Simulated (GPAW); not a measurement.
## A GW run on TlBr (Pm-3m) in GPAW, with inputs changed

A base run on TlBr (Pm-3m), then changed inputs.

Calculated with GPAW 26.7.0; PBE and many-body steps on it, plane waves.

## 1. Starting point

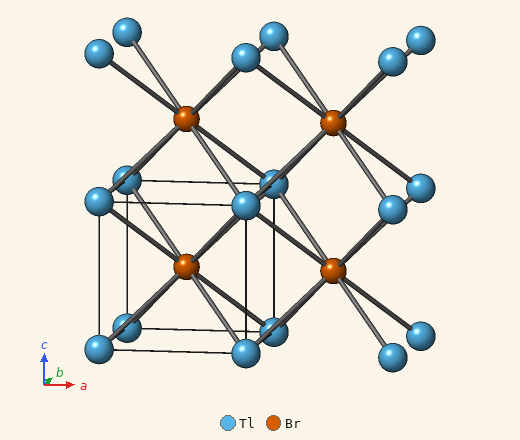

The starting structure, seen slightly off an axis (thallium blue, bromine orange). 2×1×2 cells are drawn. Some periodic images of atoms are drawn too.

Coordinates:

```xyz
2
Lattice="3.9800 0.0000 0.0000 0.0000 3.9800 0.0000 0.0000 0.0000 3.9800" Properties=species:S:1:pos:R:3 pbc="T T T"
Tl    0.0000    0.0000    0.0000
Br    1.9900    1.9900    1.9900
```

The cell and positions come from the Crystallography Open Database and are kept as given unless a step says otherwise. Spin-orbit coupling is left out unless a step names it.

## 2. Base

This step: GPAW 26.7.0; G0W0 on PBE, plane waves, PAW.

Now the one-shot GW correction: screening in the RPA, then the self-energy of the levels asked for.

run.py

```python
import json
import numpy as np
from gpaw.mpi import world
from gpaw.response.g0w0 import G0W0

gw = G0W0('full.gpw',
    filename='gw',
    kpts=[0, 4],
    bands=(8, 12),
    ecut=100,
    nbands=143,
    integrate_gamma='WS',
    mpa={'npoles': 4, 'wrange': [0, 40], 'varpi': 20.0, 'eta0': 0.01, 'eta_rest': 1.0, 'alpha': 1})
gw.calculate()
res = {mode: {k: v for k, v in r.items() if k != 'sigma_eskwn'}
       for mode, r in gw.all_results.items()}

if world.rank == 0:
    with open('result.json', 'w') as f:
        json.dump(res, f, default=lambda x: x.tolist())
```

Run with:

```bash
mpirun -n 4 gpaw python run.py
```

Numbers of over 12 decimals in the logs are rounded to 6 here.

What it wrote:

```text
Using integrator: PointIntegrator
FrequencyGridDescriptor(from 0.000+0.010j to 40.000+20.000j eV, 8 points)
Nonperiodic BCs:  [False False False]
Using integrator: PointIntegrator
FrequencyGridDescriptor(from 0.000+0.010j to 40.000+20.000j eV, 8 points)
Nonperiodic BCs:  [False False False]
  ___  _ _ _
 |   || | | |
 | | || | | |
 |__ ||_____|
 |___|

BZ k-points: Symmetries present (total): 48

  [... matrices ...]
64 k-points: 4 x 4 x 4 Monkhorst-Pack grid + [1/8,1/8,1/8]
10 k-points in the irreducible part of the Brillouin zone
       k-points in crystal coordinates                weights
   0:     0.00000000    0.00000000    0.00000000          1/64
   1:     0.25000000    0.00000000    0.00000000          6/64
   2:     0.25000000    0.25000000    0.00000000         12/64
   3:     0.25000000    0.25000000    0.25000000          8/64
   4:     0.50000000    0.00000000    0.00000000          3/64
   5:     0.50000000    0.25000000    0.00000000         12/64
   6:     0.50000000    0.25000000    0.25000000         12/64
   7:     0.50000000    0.50000000    0.00000000          3/64
   8:     0.50000000    0.50000000    0.25000000          6/64
   9:     0.50000000    0.50000000    0.50000000          1/64

Distributing spins, k-points and bands (1 x 2 x 4) over 4 processes
Number of blocks: 1

Quasi particle states:
k-points (IBZ indices): [0, 4]
Band range: (8, 12)
  [... matrices ...]
Computational parameters:
Plane wave cut-off: 100 eV
Number of bands: 143
Coulomb cutoff: None
Broadening: 0.1 eV

fxc modes: GW
Kernel: RPA
Using multipole approximation:
  Number of poles: 4
  Energy range: Re(E[-1]) = 1.470 Hartree
  Imaginary range: Im(E[-1]) = 0.735 Hartree
  Imaginary shift: Im(E[1]) = 0.037 Hartree
  Imaginary Origin shift: Im(E[0])= 0.000 Hartree
Summing all q:

Calculating screened Coulomb potential
No Coulomb truncation
FrequencyGridDescriptor(from 0.000+0.010j to 40.000+20.000j eV, 8 points)
Removing empty qpoint cache files...

Calculating chi0 body with:
    Ground state adapter containing:
    Number of spins: 1
    Number of kpoints: 64
    Number of irreducible kpoints: 10
    Number of completely occupied states: 10
    Number of partially occupied states: 10
    Occupied states memory: 1.220703125 M / cpu

    Linear response parametrization:
    q_c: [0.0, 0.0, 0.0]
    Number of frequency points: 8
    Planewave cutoff: 100.0
    Number of bands: 143
    Number of planewaves: 147
    Broadening (eta): 1e-06
    comm.size: 4
    kncomm.size: 4
    blockcomm.size: 1

    Memory estimate of potentially large arrays:
        chi0_wGG: 2.637817 M / cpu
Integrating chi0 body.

Symmetries of q_c:
    Direct symmetries (Uq -> q): 48
    Indirect symmetries (TUq -> q): 0
In total 48 allowed symmetries.

  [... matrices ...]
10 groups of equivalent kpoints. 84.375% reduction.

Integral kind: response function
Integrating chi0 head and wings.

Symmetries of q_c:
    Direct symmetries (Uq -> q): 48
    Indirect symmetries (TUq -> q): 0
In total 48 allowed symmetries.

  [... matrices ...]
10 groups of equivalent kpoints. 84.375% reduction.

Integral kind: response function wings

Calculating chi0 body with:
    Ground state adapter containing:
    Number of spins: 1
    Number of kpoints: 64
    Number of irreducible kpoints: 10
    Number of completely occupied states: 10
    Number of partially occupied states: 10
    Occupied states memory: 1.220703125 M / cpu

    Linear response parametrization:
[... the further q-points ...]

Results:
f:      Occupation numbers
eps:     KS-eigenvalues [eV]
vxc:     KS vxc [eV]
exx:     Exact exchange [eV]
sigma:   Self-energies [eV]
dsigma:  Self-energy derivatives
Z:       Renormalization factors
qp:      QP-energies [eV]

k-point 0 (0): (0.000, 0.000, 0.000)                GW
band       f     eps     vxc     exx   sigma  dsigma       Z      qp
                                                                   GW
   8   1.000   1.839 -15.021 -18.730   2.597  -0.348   0.742   1.013
   9   1.000   1.839 -15.021 -18.730   2.597  -0.348   0.742   1.013
  10   0.000  10.163  -9.274  -5.135  -4.000  -0.264   0.791  10.273
  11   0.000  10.163  -9.274  -5.135  -4.000  -0.264   0.791  10.273

k-point 1 (4): (0.500, 0.000, 0.000)                GW
band       f     eps     vxc     exx   sigma  dsigma       Z      qp
                                                                   GW
   8   1.000   2.341 -16.115 -19.673   2.509  -0.336   0.748   1.555
   9   1.000   3.171 -16.654 -18.881   1.394  -0.295   0.772   2.528
  10   0.000   4.983 -10.224  -6.880  -3.078  -0.234   0.810   5.198
  11   0.000   8.878 -11.053  -6.604  -3.825  -0.274   0.785   9.368
```

It took 46 s on 4 MPI ranks of Arm Neoverse V2, shared host; peak memory 1.2 GiB; 3 min of CPU time.

This step gave:

```
G0W0 gap on the points computed              : 2.670 eV
least direct G0W0 gap on the computed points : 2.670 eV
Z at the valence top                         : 0.7723
Z at the conduction bottom                   : 0.8103
starting gap on the mesh                     : 1.811 eV
k of the valence top                         : 0.5, 0, 0
k of the conduction bottom                   : 0.5, 0, 0
```

The gap on the mesh goes from 1.81 eV to 2.67 eV, a correction of +0.86 eV.

## 3. Number of poles

Edit run.py of step 2 so:

```diff
@@ -12,3 +12,3 @@
     integrate_gamma='WS',
-    mpa={'npoles': 4, 'wrange': [0, 40], 'varpi': 20.0, 'eta0': 0.01, 'eta_rest': 1.0, 'alpha': 1})
+    mpa={'npoles': 2, 'wrange': [0, 30], 'varpi': 20.0, 'eta0': 0.01, 'eta_rest': 1.0, 'alpha': 1})
 gw.calculate()
```

Run with:

```bash
mpirun -n 4 gpaw python run.py
```

What it wrote:

```text
Using integrator: PointIntegrator
FrequencyGridDescriptor(from 0.000+0.010j to 30.000+20.000j eV, 4 points)
Nonperiodic BCs:  [False False False]
Using integrator: PointIntegrator
FrequencyGridDescriptor(from 0.000+0.010j to 30.000+20.000j eV, 4 points)
Nonperiodic BCs:  [False False False]
  ___  _ _ _
 |   || | | |
 | | || | | |
 |__ ||_____|
 |___|

BZ k-points: Symmetries present (total): 48

  [... matrices ...]
64 k-points: 4 x 4 x 4 Monkhorst-Pack grid + [1/8,1/8,1/8]
10 k-points in the irreducible part of the Brillouin zone
       k-points in crystal coordinates                weights
   0:     0.00000000    0.00000000    0.00000000          1/64
   1:     0.25000000    0.00000000    0.00000000          6/64
   2:     0.25000000    0.25000000    0.00000000         12/64
[...]
8:     0.50000000    0.50000000    0.25000000          6/64
   9:     0.50000000    0.50000000    0.50000000          1/64

Distributing spins, k-points and bands (1 x 2 x 4) over 4 processes
Number of blocks: 1

Quasi particle states:
k-points (IBZ indices): [0, 4]
Band range: (8, 12)
  [... matrices ...]
Computational parameters:
Plane wave cut-off: 100 eV
Number of bands: 143
Coulomb cutoff: None
Broadening: 0.1 eV

fxc modes: GW
Kernel: RPA
Using multipole approximation:
  Number of poles: 2
  Energy range: Re(E[-1]) = 1.102 Hartree
  Imaginary range: Im(E[-1]) = 0.735 Hartree
  Imaginary shift: Im(E[1]) = 0.037 Hartree
  Imaginary Origin shift: Im(E[0])= 0.000 Hartree
Summing all q:

Calculating screened Coulomb potential
No Coulomb truncation
FrequencyGridDescriptor(from 0.000+0.010j to 30.000+20.000j eV, 4 points)
Removing empty qpoint cache files...

Calculating chi0 body with:
    Ground state adapter containing:
    Number of spins: 1
[...]
q_c: [0.0, 0.0, 0.0]
    Number of frequency points: 4
    Planewave cutoff: 100.0
    Number of bands: 143
    Number of planewaves: 147
    Broadening (eta): 1e-06
    comm.size: 4
    kncomm.size: 4
    blockcomm.size: 1

    Memory estimate of potentially large arrays:
        chi0_wGG: 1.318909 M / cpu
Integrating chi0 body.

Symmetries of q_c:
    Direct symmetries (Uq -> q): 48
    Indirect symmetries (TUq -> q): 0
In total 48 allowed symmetries.

  [... matrices ...]
10 groups of equivalent kpoints. 84.375% reduction.

Integral kind: response function
Integrating chi0 head and wings.

Symmetries of q_c:
    Direct symmetries (Uq -> q): 48
    Indirect symmetries (TUq -> q): 0
In total 48 allowed symmetries.

  [... matrices ...]
10 groups of equivalent kpoints. 84.375% reduction.

Integral kind: response function wings

Calculating chi0 body with:
    Ground state adapter containing:
    Number of spins: 1
    Number of kpoints: 64
    Number of irreducible kpoints: 10
    Number of completely occupied states: 10
    Number of partially occupied states: 10
    Occupied states memory: 1.220703125 M / cpu

[... the further q-points ...]

Results:
f:      Occupation numbers
eps:     KS-eigenvalues [eV]
vxc:     KS vxc [eV]
exx:     Exact exchange [eV]
sigma:   Self-energies [eV]
dsigma:  Self-energy derivatives
Z:       Renormalization factors
qp:      QP-energies [eV]

k-point 0 (0): (0.000, 0.000, 0.000)                GW
band       f     eps     vxc     exx   sigma  dsigma       Z      qp
                                                                   GW
   8   1.000   1.839 -15.021 -18.730   2.725  -0.309   0.764   1.087
   9   1.000   1.839 -15.021 -18.730   2.725  -0.309   0.764   1.087
  10   0.000  10.163  -9.274  -5.135  -4.032  -0.236   0.809  10.250
[...]
k-point 1 (4): (0.500, 0.000, 0.000)                GW
band       f     eps     vxc     exx   sigma  dsigma       Z      qp
                                                                   GW
[...]
10   0.000   4.983 -10.224  -6.880  -3.041  -0.220   0.819   5.231
  11   0.000   8.878 -11.053  -6.604  -3.742  -0.240   0.806   9.448
```

Run time: 30 s. Hardware: 4 MPI ranks; peak memory 1.1 GiB.

This step gave:

* G0W0 gap on the points computed: 2.533 eV
* least direct G0W0 gap on the computed points: 2.533 eV
* Z at the valence top: 0.7852
* Z at the conduction bottom: 0.8194
* starting gap on the mesh: 1.811 eV
* k of the valence top: 0.5, 0, 0
* k of the conduction bottom: 0.5, 0, 0

Against G0W0 in GPAW (4×4×4 mesh, 143 bands, screening to 100 eV, multipole), the gap moves by −0.137 eV.

## 4. Side by side

Times are wall times on 4 MPI ranks of Arm Neoverse V2, shared host, good to a factor of about two.

```tsv
run	mesh	bands	screening cutoff (eV)	DFT gap (eV)	gap on the mesh (eV)	direct (eV)	time
base	4×4×4	143	100	1.811	2.670	2.670	46 s
number of poles	4×4×4	143	100	1.811	2.533	2.533	30 s
```

## 5. Results

```json
{
  "base": "2.670 eV",
  "number of poles": "2.533 eV",
  "known limits": "not at the basis limit; no spin-orbit coupling; coarse k mesh"
}
```

In words: Number of poles: −0.137 eV against base. Bands and cutoff are finite, so the gap is not at the basis limit. The miss can reach some tenths of an eV and take either sign; the mesh is an error of its own. These stock PAW sets were not made for GW; the filled d or f shell of Br lies in the frozen core, which bears on start and correction. In the G0W0 runs levels were corrected at 2 k points alone, so a gap called «on the mesh» is the least over those, and an edge elsewhere would be missed. The 4×4×4 mesh is coarse for this cell, which bears on the long-range parts of exchange and screening. Where an edge is built on 6p states of lead, bismuth or thallium, scalar-relativistic gaps usually stand too wide, by a few tenths to over one eV. The many-body steps are scalar-relativistic: spin-orbit coupling is not in them.

[Paths, hosts, dates, memory and timing lines, banners, echoed tables and standing remarks are left out of the program output.]

[Logs are printed without paths, hosts, clocks, repeated set-up lines and the standing remarks that a program may print on its own settings, such as how far it seeks lower states.]

[Runs of the session that timed out or met a known fault of the program may be left out.]

[Hosts, paths, dates, database ids (printed as entryN), source tags and the programs' standing remarks are cut or masked in the printed files.]
